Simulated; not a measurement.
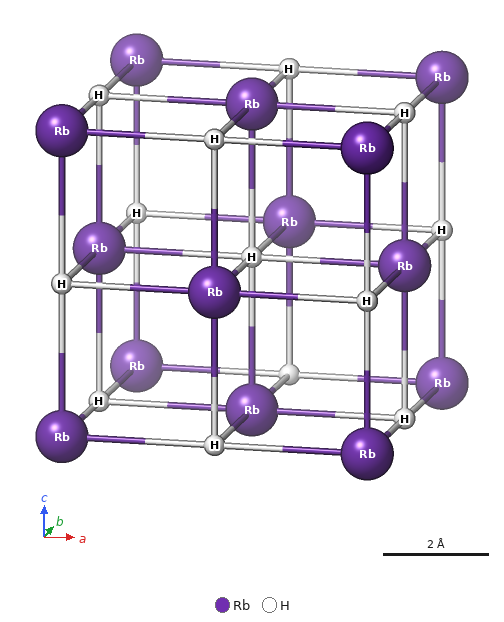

The structure as given in the input (ball-and-stick view of the cell 4 times as large as that of the calculation, set on its symmetry axes, seen slightly off an axis).

## Dielectric-response calculation of RbH

The run: dielectric-response calculation of RbH (Fm-3m, 2 atoms in the cell). Method and program: DFT, PBE, plane-wave PAW, default files, scalar-relativistic, no spin polarisation.

It belongs to a series of runs on one base structure; here: electronic dielectric tensor.

Output
```
Engine: dft, x86_64-unknown-linux-gnu
Pseudopotentials: kind: paw
Pseudopotential: Rb, paw, valence charge 9, recommended cutoff 420 eV (normal), Rb.paw
Pseudopotential: H, paw, valence charge 1, recommended cutoff 420 eV (normal), H.paw
Functional definition: PBE
  parameter kappa = 0.804
  parameter beta = 0.06672455060314922
  exchange = pbe_x(kappa = kappa, mu = beta*pi^2/3)
  correlation = pbe_c(beta = beta)
Crystal: 2 atoms, lattice volume = 55.005 Å³
Basis set: ecut = 420 eV, 1067 PW (Γ), exchange–correlation on 60×60×60 points (8 copies of the dense FFT grid, shifted against one another)
Bands: 9, of which v1, the nominal top of the filled ones, is band 5 counted from 1 (4 counted from 0)
Symmetry: 48 space group operations
k-points: 59 of 512 (irreducible under 8 space group operations, time reversal used)
Non-local potential: Rb, projectors of the file, l = 0: 3, l = 1: 2, l = 2: 2
Non-local potential: H, projectors of the file, l = 0: 2, l = 1: 1
PAW form: soft (Blöchl's): semilocal exchange-correlation on the pseudo side does not see the compensation charge
PAW one-centre angular grid: Rb, 110 points (default); XC on 64 Gauss nodes
PAW one-centre angular grid: H, 110 points (default); XC on 64 Gauss nodes
Initial density: superposition of atomic densities (neutral atoms: chi_scale 0, normalization atom), corrected by the library's trained network
Initial wavefunctions: pseudopotential atomic-orbital guess
Functional: x = pbe(κ = 0.804, μ = 0.2195149727645171), c = pbe(β = 0.06672455060314922)
SCF iter   1: F=—  HF=-3283.541523 eV  |F-HF|=—  |Δ(HF+E_count)|=         —  Δρ=2.40e-4  dr2=3.28e-5  ethr=1.77e-3  ⟨swp⟩=5.8  Hψ=3523  notcnv=0  defer=111
preconditioner: auto → none  [insulator: Δε(μ)=2.923 eV  Ē_g=14.063 eV  n_scr=8 (ndim 8)  ℏωp=14.2 eV  f_vac=0.027  ε∞_Penn≈2.0]
SCF iter   2: F=—  HF=-3283.541870 eV  |F-HF|=—  |Δ(HF+E_count)|=   3.46e-4  Δρ=7.95e-5  dr2=1.28e-6  ethr=3.28e-7  ⟨swp⟩=3.2  Hψ=1655  notcnv=0  defer=113
SCF iter   3: F=—  HF=-3283.541895 eV  |F-HF|=—  |Δ(HF+E_count)|=   2.55e-5  Δρ=3.66e-5  dr2=2.38e-7  ethr=1.28e-8  ⟨swp⟩=2.0  Hψ=785  notcnv=0  defer=111
SCF iter   4: F=—  HF=-3283.541902 eV  |F-HF|=—  |Δ(HF+E_count)|=   6.71e-6  Δρ=6.06e-6  dr2=6.50e-9  ethr=2.38e-9  ⟨swp⟩=2.0  Hψ=768  notcnv=0  defer=118
SCF iter   5: F=—  HF=-3283.541902 eV  |F-HF|=—  |Δ(HF+E_count)|=   7.61e-8  Δρ=1.74e-6  dr2=5.54e-10  ethr=6.50e-11  ⟨swp⟩=2.0  Hψ=768  notcnv=0  defer=118
SCF iter   6: F=-3283.541902 eV  HF=-3283.541902 eV  |F-HF|=3.14e-11  |Δ(HF+E_count)|=   1.34e-9  Δρ=3.61e-7  dr2=2.73e-11  ethr=1.00e-12  ⟨swp⟩=9.7  Hψ=3268  notcnv=0
SCF 1 converged in 6 iterations: F = -3283.541902 eV  dr2 = 2.73e-11
  greatest PAW one-centre occupation: 0.973 electrons in one spin orbital (limit 2), on the Rb atom at site 0 (counted from 0), in its partial waves of l = 0
DFPT response loops at Γ: preconditioner auto → none (the input reference at scf.mixing.eps_inf says where Resta's filter doesn't serve); β = 0.50; Broyden in place of MSR1
SCF converged after 6 iterations
Free energy (F): -3283.541902 eV
Harris-Foulkes:  -3283.541902 eV  (|F-HF|=3.14e-11)
Internal energy: -3283.541902 eV  (E = F + TS)
E sigma→0 (E₀):  -3283.541902 eV
Fermi energy:    2.141013 eV
--- Per-component energies (eV) ---
  E_band       = -93.320673
  E_kinetic    = 205.592926
  E_local      = -580.237023  (includes V_loc(G=0)·N_el)
  E_nonlocal   = 174.498887
  E_hartree    = 146.474067
  E_xc         = -139.695589
  E_vxc        = -148.648656  (∫ρ·V_xc dr)
  E_paw        = -2618.406346  (= ΣΔE_a)
  E_vpaw       = -37.473886  (= ΣTr[D̂ρ^β])
  E_aug_tail   = -0.001086  (compensation charges beyond the density's cutoff)
  E_ewald      = -471.767737
  E_smearing   = -0.000000  (= −TS)
  E_closure    = 0.000000  (closes the sum)
  Σ components = -3283.541902   (vs F -3283.541902, Δ=0.00e0)
--- Forces (eV/Å), atoms counted from 1 ---
  atom   1  Rb    -0.00000000    -0.00000000    -0.00000000
  atom   2  H      0.00000000    -0.00000000    -0.00000000
  max |Σ_I F_I| component: 1.47e-30 eV/Å
--- Band table (eV; the first three rows and the last of 59) ---
  k-point 0: bands = ["-24.0062", "-7.9028", "-7.9028", "-7.9028", "0.3090", "8.8581", "8.9948", "8.9948", "8.9948"]
  k-point 1: bands = ["-24.0007", "-7.9806", "-7.9109", "-7.9109", "0.5279", "8.1202", "8.9290", "9.0898", "9.0898"]
  k-point 2: bands = ["-23.9874", "-8.1594", "-7.9304", "-7.9304", "1.0967", "6.7402", "8.9466", "8.9466", "9.1193"]
  k-point 58: bands = ["-23.9564", "-8.1961", "-8.1961", "-8.0817", "1.7487", "7.0929", "7.0929", "8.3412", "12.0997"]
--- Dielectric response (ions clamped): 1 representative field direction + reference, on 59 of 512 k-points (Σ response iterations 7) ---
  k mesh reduced under 8 symmetry operations, with k and −k counted as one. Each operation leaves every solved perturbation unchanged. A smaller set is not considered because the run solves the response to a homogeneous field
  ε∞ (high-frequency dielectric tensor):
        2.799892    -0.000000    -0.000000
        0.000000     2.799892    -0.000000
       -0.000000     0.000000     2.799892
  Born effective charges Z* (e; rows j = field, columns β = displacement):
    site 0:
         1.04169   -0.00000   -0.00000
         0.00000    1.04169    0.00000
         0.00000   -0.00000    1.04169
    site 1:
        -1.04169    0.00000    0.00000
        -0.00000   -1.04169   -0.00000
         0.00000    0.00000   -1.04169
  Z* charge neutrality: 3.330e-5 e pre-enforcement
  k-mesh period / interband length: 34.2 Å / 1.50 Å = 22.78 at k = (0.0000, 0.0000, -0.5000), direct gap 2.918 eV — 14 or more, which is no proof of convergence
```

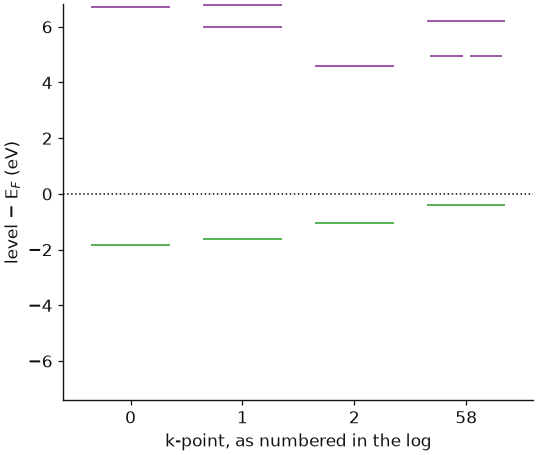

Kohn–Sham levels near the Fermi level (dotted) at the few k-points that the log prints; levels within 0.02 eV of each other stand side by side. Among these points the highest filled and lowest empty levels are 4.99 eV apart; the gap on the full mesh, 2.92 eV, has an edge at a point that isn't printed.

This output came from the following input.

Input
```yaml
crystal:
  lattice:
    - [0.0, 3.0185, 3.0185]
    - [3.0185, 0.0, 3.0185]
    - [3.0185, 3.0185, 0.0]
  atoms:
    - { symbol: Rb, position: [0.0, 0.0, 0.0] }
    - { symbol: H, position: [0.5, 0.5, 0.5] }
kpoints:
  mp_grid: { grid: [8, 8, 8] }
scf:
  occupations: { method: fixed }
hamiltonian:
  xc: pbe
  pseudopotentials: { kind: paw }
output:
  forces: true
dielectric:
  field_mesh: kpoints
```

Run as:
```bash
dft run input.yaml --threads 1 --pin off --max-ram 2560MiB --backend cpu --events-out ev --progress --plain --runs-dir out
```

Key numbers

```json
{"quantity": "outcome", "value": "converged"}
{"quantity": "space group (tolerance 0.01 Å)", "value": "Fm-3m (225)"}
{"quantity": "electrons treated", "value": "10"}
{"quantity": "free energy", "value": "−3283.5419 eV"}
{"quantity": "Fermi energy", "value": "2.141 eV"}
{"quantity": "gap on the k-point mesh", "value": "2.92 eV"}
{"quantity": "largest force (length of the vector)", "value": "under 0.001 eV/Å"}
{"quantity": "ε∞ (xx, yy, zz)", "value": "2.80, 2.80, 2.80"}
{"quantity": "Born charges (mean of the diagonal)", "value": "Rb1 (1.04 e); H2 (−1.04 e)"}
{"quantity": "hardware", "value": "1 thread of an x86-64 CPU, shared host"}
{"quantity": "wall time", "value": "3.7 s"}
{"quantity": "peak memory", "value": "0.48 GiB"}
```
